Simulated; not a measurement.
# CH₆O₄Ti: single points with varied inputs

How do the results and run time of CH₆O₄Ti respond when the settings are drawn wide?

Computed with an electronic-structure code, Gaussian basis. Level: the settings change from run to run.

### 1 The geometry

The geometry comes from an earlier relaxation with PBE0-D4 in a triple-zeta def2 set; it is a stationary point, not always the lowest conformer.

SMILES `C[O][Ti]([OH])([OH])[OH]`, 12 atoms, charge 0, spin multiplicity 1.

Atoms are counted from 1 here; the program's logs count them from 0.

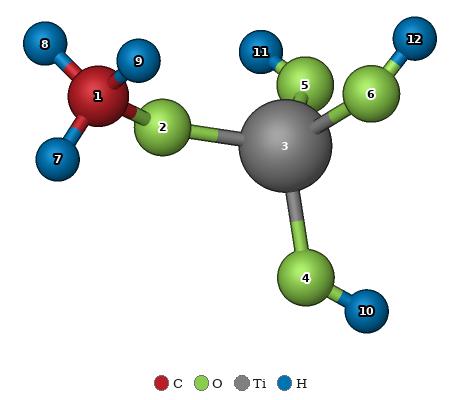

The geometry (carbon red, oxygen green, titanium grey, hydrogen blue); atoms are numbered from 1 in the order of the file.

As a file:

```xyz
12
charge 0, multiplicity 1
C    -0.17929   -1.42833    1.63523
O     0.09882   -0.90319    0.37609
Ti    0.21830    0.51076   -0.68697
O     1.96540    0.74572   -1.10466
O    -0.77736    0.27475   -2.17320
O    -0.40723    1.97749    0.15885
H     0.73669   -1.82316    2.08609
H    -0.90268   -2.24554    1.54770
H    -0.59487   -0.66214    2.29848
H     2.36732    1.48144   -1.56832
H    -1.26181   -0.48285   -2.50081
H    -1.18639    2.49984   -0.03450
```

### 2 wB97X/def2-TZVPP

This run has the search for lower states set to light.

Contents of in.yaml:

```yaml
crystal:
  periodic: [false, false, false]
  atoms:
    - {symbol: C, position_ang: [-0.179286, -1.428325, 1.635235]}
    - {symbol: O, position_ang: [0.098823, -0.903188, 0.376086]}
    - {symbol: Ti, position_ang: [0.218297, 0.510760, -0.686974]}
    - {symbol: O, position_ang: [1.965403, 0.745722, -1.104661]}
    - {symbol: O, position_ang: [-0.777358, 0.274745, -2.173198]}
    - {symbol: O, position_ang: [-0.407232, 1.977487, 0.158854]}
    - {symbol: H, position_ang: [0.736688, -1.823160, 2.086095]}
    - {symbol: H, position_ang: [-0.902682, -2.245536, 1.547704]}
    - {symbol: H, position_ang: [-0.594868, -0.662138, 2.298481]}
    - {symbol: H, position_ang: [2.367315, 1.481438, -1.568316]}
    - {symbol: H, position_ang: [-1.261806, -0.482848, -2.500805]}
    - {symbol: H, position_ang: [-1.186394, 2.499844, -0.034498]}
basis:
  gaussian: {orbitals: def2-TZVPP}
hamiltonian: {xc: {name: wB97X}}
scf: {lower_state_search: light}
output: {forces: true}
```

The run is started by

```console
dft run in.yaml --threads 4 --pin off --events-out ev --progress --plain --max-ram 11315MiB
```

Output, shortened:

```text
Functional definition: wB97X
  name "wB97X"
  cite "Chai & Head-Gordon, J. Chem. Phys. 128, 084106 (2008) doi:10.1063/1.2834918"
  cite "Becke, J. Chem. Phys. 107, 8554 (1997) doi:10.1063/1.475007"
[...]
  # The coefficients of nought are those of the uniform gas.
[...]
      + exact_x_lr(omega)
[...]
      + integral(e_c_pw_opposite_spin*poly(b97_u_opposite, 1, cos1, cos2, cos3, cos4))
1602 factors; their error is unknown
351 factors; integrals over basis functions are off by at most 9.3e-6 eV
[...]
mean field -32445.61039834 eV, -1192.3541897144 hartree, gradient 8.2e-5 eV, S^2 0.000000; 0 other end points of the search recorded, 0 dependent functions left out
[...]
reference -32445.61035170 eV, -1192.3541880005 hartree; 33, 33 occupied and 270, 270 virtual orbitals, 1602 factors
Total energy: -32445.61035170 eV, -1192.3541880005 hartree
Atom 0 at    -0.179286    -1.428325     1.635235 Å, force    -0.057158    -0.169059     0.286672 eV/Å
Atom 1 at     0.098823    -0.903188     0.376086 Å, force     0.038408     0.056490    -0.143347 eV/Å
Atom 2 at     0.218297     0.510760    -0.686974 Å, force     0.006219    -0.046168     0.010311 eV/Å
Atom 3 at     1.965403     0.745722    -1.104661 Å, force     0.149044     0.160336    -0.104647 eV/Å
Atom 4 at    -0.777358     0.274745    -2.173198 Å, force    -0.130045    -0.149757    -0.131064 eV/Å
Atom 5 at    -0.407232     1.977487     0.158854 Å, force    -0.165129     0.160837     0.000868 eV/Å
Atom 6 at     0.736688    -1.823160     2.086095 Å, force    -0.064374     0.029557    -0.030196 eV/Å
Atom 7 at    -0.902682    -2.245536     1.547704 Å, force     0.049750     0.058790     0.006704 eV/Å
Atom 8 at    -0.594868    -0.662138     2.298481 Å, force     0.025856    -0.035326    -0.048122 eV/Å
Atom 9 at     2.367315     1.481438    -1.568316 Å, force    -0.040672    -0.127104     0.071416 eV/Å
Atom 10 at    -1.261806    -0.482848    -2.500805 Å, force     0.066836     0.128393     0.030743 eV/Å
Atom 11 at    -1.186394     2.499844    -0.034498 Å, force     0.121266    -0.066989     0.050663 eV/Å
Dipole moment:    -0.378663    -0.043939     0.028641 e Å
```

It took 18 s on 4 threads of Arm Neoverse V2, shared host; peak memory 1.3 GiB.

Largest force 0.338 eV/Å, dipole 1.84 D.

### 3 wB97M-V/def2-mTZVPP

Options: charge +1, multiplicity 2, restricted open-shell orbitals, atoms shaken by 0.15 Å, finite nuclei, a point charge of 2.00 e beside it.

Contents of in.yaml:

```yaml
crystal:
  periodic: [false, false, false]
  atoms:
    - {symbol: C, position_ang: [-0.142570, -1.493863, 1.599110]}
    - {symbol: O, position_ang: [0.270441, -0.950750, 0.388024]}
    - {symbol: Ti, position_ang: [0.295881, 0.371461, -0.706740]}
    - {symbol: O, position_ang: [2.289696, 0.861074, -1.261239]}
    - {symbol: O, position_ang: [-0.715563, 0.328799, -2.059086]}
    - {symbol: O, position_ang: [-0.469610, 1.876718, 0.009229]}
    - {symbol: H, position_ang: [0.899240, -1.949260, 1.815878]}
    - {symbol: H, position_ang: [-1.049641, -2.267958, 1.238879]}
    - {symbol: H, position_ang: [-0.429502, -0.733073, 2.278203]}
    - {symbol: H, position_ang: [2.356946, 1.401330, -1.684230]}
    - {symbol: H, position_ang: [-1.235492, -0.602209, -2.422998]}
    - {symbol: H, position_ang: [-1.665225, 2.685395, -0.120445]}
basis:
  gaussian: {orbitals: def2-mTZVPP, nuclear_model: gaussian, point_charges: [{charge: 2.00, position_ang: [6.383, 0.576, -0.058]}]}
total_charge: 1
magnetization: {spin_polarized: false, initial_magnetization: 1}
hamiltonian: {xc: {name: wB97M-V}}
```

The command is unchanged.

Output, shortened:

```text
Functional definition: wB97M-V
  name "wB97M-V"
  cite "Mardirossian & Head-Gordon, J. Chem. Phys. 144, 214110 (2016) doi:10.1063/1.4952647"
  cite "Becke, J. Chem. Phys. 107, 8554 (1997) doi:10.1063/1.475007"
  cite "Vydrov & Van Voorhis, J. Chem. Phys. 133, 244103 (2010) doi:10.1063/1.3521275"
  # Of w^i u^j: cxij and so on, Table III.
[...]
  gx(w, u) = 1 - cx + cx01*u + cx10*w
  gss(w, u) = css00 + css04*u^4 + css10*w + css20*w^2 + css43*w^4*u^3
  gos(w, u) = cos00 + cos10*w + (cos20 + cos21*u)*w^2 + (cos60 + cos61*u)*w^6
[...]
      + integral(e_c_pw_mod_opposite_spin*gos(b97_w_opposite, b97_u_opposite)) + vv10(b, c)
1512 factors; their error is unknown
412 factors; integrals over basis functions are off by at most 8.7e-6 eV
[...]
mean field -32419.99031267 eV, -1191.4126689321 hartree, gradient 3.0e-6 eV, S^2 0.750000; 8 other end points of the search recorded, 0 dependent functions left out
reference -32419.99035951 eV, -1191.4126706534 hartree; 33, 32 occupied and 145, 146 virtual orbitals, 1512 factors
Total energy: -32419.99035951 eV, -1191.4126706534 hartree
```

Run time: 1.9 min. Hardware: 4 threads of Arm Neoverse V2, shared host; peak memory 1.4 GiB.

### 4 B3LYP/6-31G*

Set apart from the defaults: charge +1, multiplicity 2, restricted open-shell orbitals, the search for lower states set to off.

Contents of in.yaml:

```yaml
crystal:
  periodic: [false, false, false]
  atoms:
    - {symbol: C, position_ang: [-0.179286, -1.428325, 1.635235]}
    - {symbol: O, position_ang: [0.098823, -0.903188, 0.376086]}
    - {symbol: Ti, position_ang: [0.218297, 0.510760, -0.686974]}
    - {symbol: O, position_ang: [1.965403, 0.745722, -1.104661]}
    - {symbol: O, position_ang: [-0.777358, 0.274745, -2.173198]}
    - {symbol: O, position_ang: [-0.407232, 1.977487, 0.158854]}
    - {symbol: H, position_ang: [0.736688, -1.823160, 2.086095]}
    - {symbol: H, position_ang: [-0.902682, -2.245536, 1.547704]}
    - {symbol: H, position_ang: [-0.594868, -0.662138, 2.298481]}
    - {symbol: H, position_ang: [2.367315, 1.481438, -1.568316]}
    - {symbol: H, position_ang: [-1.261806, -0.482848, -2.500805]}
    - {symbol: H, position_ang: [-1.186394, 2.499844, -0.034498]}
basis:
  gaussian: {orbitals: "6-31G*"}
total_charge: 1
magnetization: {spin_polarized: false, initial_magnetization: 1}
hamiltonian: {xc: {name: B3LYP}}
scf: {lower_state_search: off}
output: {forces: true}
```

The command is unchanged.

Output, shortened:

```text
Functional definition: B3LYP
  name "B3LYP"
  cite "Stephens, Devlin, Chabalowski & Frisch, J. Phys. Chem. 98, 11623 (1994) doi:10.1021/j100096a001"
  cite "Becke, Phys. Rev. A 38, 3098 (1988) doi:10.1103/PhysRevA.38.3098"
  cite "Lee, Yang & Parr, Phys. Rev. B 37, 785 (1988) doi:10.1103/PhysRevB.37.785"
  cite "Vosko, Wilk & Nusair, Can. J. Phys. 58, 1200 (1980) doi:10.1139/p80-159"
[...]
1204 factors; integrals over basis functions are off by at most 9.9e-4 eV
[...]
mean field -32432.24510166 eV, -1191.8630241206 hartree, gradient 8.4e-6 eV, S^2 0.750000; 0 other end points of the search recorded, 0 dependent functions left out
[...]
reference -32432.24544388 eV, -1191.8630366970 hartree; 33, 32 occupied and 90, 91 virtual orbitals, 1204 factors
Total energy: -32432.24544388 eV, -1191.8630366970 hartree
[...]
Atom 4 at    -0.777358     0.274745    -2.173198 Å, force     0.774125     0.454658     1.185849 eV/Å
Atom 5 at    -0.407232     1.977487     0.158854 Å, force     0.919910    -1.517527    -0.434855 eV/Å
Atom 6 at     0.736688    -1.823160     2.086095 Å, force     0.486444    -0.230341     0.019164 eV/Å
Atom 7 at    -0.902682    -2.245536     1.547704 Å, force     0.187583    -0.372196    -0.222987 eV/Å
Atom 8 at    -0.594868    -0.662138     2.298481 Å, force     0.261183     0.223046     0.034337 eV/Å
Atom 9 at     2.367315     1.481438    -1.568316 Å, force     0.767164     0.760782    -0.243848 eV/Å
Atom 10 at    -1.261806    -0.482848    -2.500805 Å, force    -0.382140    -0.609235    -0.557852 eV/Å
Atom 11 at    -1.186394     2.499844    -0.034498 Å, force    -0.617013     0.560559    -0.109783 eV/Å
Dipole moment:    -0.251047    -0.360397     0.296124 e Å
Checks for a lower state left out: stability, starts, cluster_reference, orbital_swaps, neighbouring_geometries, increment
```

Wall time 4.2 s (4 threads of Arm Neoverse V2, shared host).

Largest force 3.200 eV/Å.

### 5 HF/ANO-RCC-VTZP

Changes to in.yaml since step 4:

```diff
@@ -16,7 +16,4 @@
 basis:
-  gaussian: {orbitals: "6-31G*"}
-total_charge: 1
-magnetization: {spin_polarized: false, initial_magnetization: 1}
-hamiltonian: {xc: {name: B3LYP}}
-scf: {lower_state_search: off}
+  gaussian: {orbitals: ANO-RCC-VTZP}
+hamiltonian: {xc: {name: HF}}
 output: {forces: true}
```

Launched as before.

Output, shortened:

```text
Functional definition: HF
  name "HF"
  cite "Fock, Z. Phys. 61, 126 (1930) doi:10.1007/BF01340294"
  parent pbe
[...]
2589 factors; their error is unknown
[...]
mean field -32494.84874022 eV, -1194.1636654034 hartree, gradient 2.1e-5 eV, S^2 0.000000; 0 other end points of the search recorded, 0 dependent functions left out
[...]
reference -32494.84874022 eV, -1194.1636654034 hartree; 33, 33 occupied and 260, 260 virtual orbitals, 2589 factors
Total energy: -32494.84874022 eV, -1194.1636654034 hartree
Relativity: scalar
Atom 0 at    -0.179286    -1.428325     1.635235 Å, force    -0.014530    -0.179669     0.214665 eV/Å
Atom 1 at     0.098823    -0.903188     0.376086 Å, force    -0.108462     0.095497     0.156600 eV/Å
Atom 2 at     0.218297     0.510760    -0.686974 Å, force     0.137387    -0.095488     0.051031 eV/Å
Atom 3 at     1.965403     0.745722    -1.104661 Å, force     0.249642     0.944567    -0.553169 eV/Å
Atom 4 at    -0.777358     0.274745    -2.173198 Å, force    -0.529507    -0.928202    -0.263665 eV/Å
Atom 5 at    -0.407232     1.977487     0.158854 Å, force    -0.914007     0.517667    -0.347607 eV/Å
Atom 6 at     0.736688    -1.823160     2.086095 Å, force    -0.339557     0.156328    -0.175639 eV/Å
Atom 7 at    -0.902682    -2.245536     1.547704 Å, force     0.267516     0.311040     0.019582 eV/Å
Atom 8 at    -0.594868    -0.662138     2.298481 Å, force     0.154785    -0.270848    -0.254402 eV/Å
Atom 9 at     2.367315     1.481438    -1.568316 Å, force    -0.392192    -0.893705     0.546457 eV/Å
Atom 10 at    -1.261806    -0.482848    -2.500805 Å, force     0.565573     0.914699     0.332810 eV/Å
Atom 11 at    -1.186394     2.499844    -0.034498 Å, force     0.923352    -0.571886     0.273337 eV/Å
Dipole moment:    -0.384875    -0.034115     0.012211 e Å
```

It took 21 s on 4 threads of Arm Neoverse V2, shared host; peak memory 1.8 GiB.

Largest force 1.126 eV/Å, dipole 1.86 D.

### 6 B97M-V/def2-SVPD

Set apart from the defaults: multiplicity 3, restricted open-shell orbitals, a grid of angular degree 23, high accuracy.

Changes to in.yaml since step 5:

```diff
@@ -16,4 +16,6 @@
 basis:
-  gaussian: {orbitals: ANO-RCC-VTZP}
-hamiltonian: {xc: {name: HF}}
+  gaussian: {orbitals: def2-SVPD, final_grid: {core_spheres: 8, valence_spheres: 7, degree: 23}}
+magnetization: {spin_polarized: false, initial_magnetization: 2}
+hamiltonian: {xc: {name: B97M-V}}
+accuracy: high
 output: {forces: true}
```

Launched as before.

Output, shortened:

```text
Functional definition: B97M-V
  name "B97M-V"
  cite "Mardirossian & Head-Gordon, J. Chem. Phys. 142, 074111 (2015) doi:10.1063/1.4907719"
  cite "Becke, J. Chem. Phys. 107, 8554 (1997) doi:10.1063/1.475007"
  cite "Vydrov & Van Voorhis, J. Chem. Phys. 133, 244103 (2010) doi:10.1063/1.3521275"
  # Of w^i u^j: cxij and so on, Table III.
[...]
  gx(w, u) = cx00 + cx01*u + cx02*u^2 + (cx10 + cx11*u)*w
  gss(w, u) = css00 + css02*u^2 + css10*w + (css32*w^3 + css42*w^4)*u^2
  gos(w, u) = cos00 + cos01*u + cos03*u^3 + cos10*w + cos32*w^3*u^2
[...]
      + integral(e_c_pw_mod_opposite_spin*gos(b97_w_opposite, b97_u_opposite)) + vv10(b, c)
4005 factors; integrals over basis functions are off by at most 4.1e-9 eV
[...]
mean field -32421.17562281 eV, -1191.4562282762 hartree, gradient 2.7e-8 eV, S^2 2.000000; 16 other end points of the search recorded, 0 dependent functions left out
[...]
Atom 2 at     0.218297     0.510760    -0.686974 Å, force     0.728207     1.778075    -0.336335 eV/Å
Atom 3 at     1.965403     0.745722    -1.104661 Å, force     2.205352    -0.056321    -0.954220 eV/Å
Atom 4 at    -0.777358     0.274745    -2.173198 Å, force    -1.883909    -0.274375    -2.130495 eV/Å
Atom 5 at    -0.407232     1.977487     0.158854 Å, force    -0.756009     1.637549     0.957699 eV/Å
Atom 6 at     0.736688    -1.823160     2.086095 Å, force     0.240595    -0.170571     0.100954 eV/Å
Atom 7 at    -0.902682    -2.245536     1.547704 Å, force     0.011150    -0.285727    -0.001143 eV/Å
Atom 8 at    -0.594868    -0.662138     2.298481 Å, force     0.077526     0.092668     0.117543 eV/Å
Atom 9 at     2.367315     1.481438    -1.568316 Å, force     0.318253     0.346755    -0.024421 eV/Å
Atom 10 at    -1.261806    -0.482848    -2.500805 Å, force     0.187352    -0.224971    -0.391526 eV/Å
Atom 11 at    -1.186394     2.499844    -0.034498 Å, force    -0.193522     0.157601     0.110990 eV/Å
Dipole moment:    -0.217866    -0.283562     0.181659 e Å
```

Run time: 5.6 min. Hardware: 4 threads of Arm Neoverse V2, shared host; peak memory 1.3 GiB.

Largest force 5.108 eV/Å, dipole 1.93 D.

(Continued in part 2 of 2.)
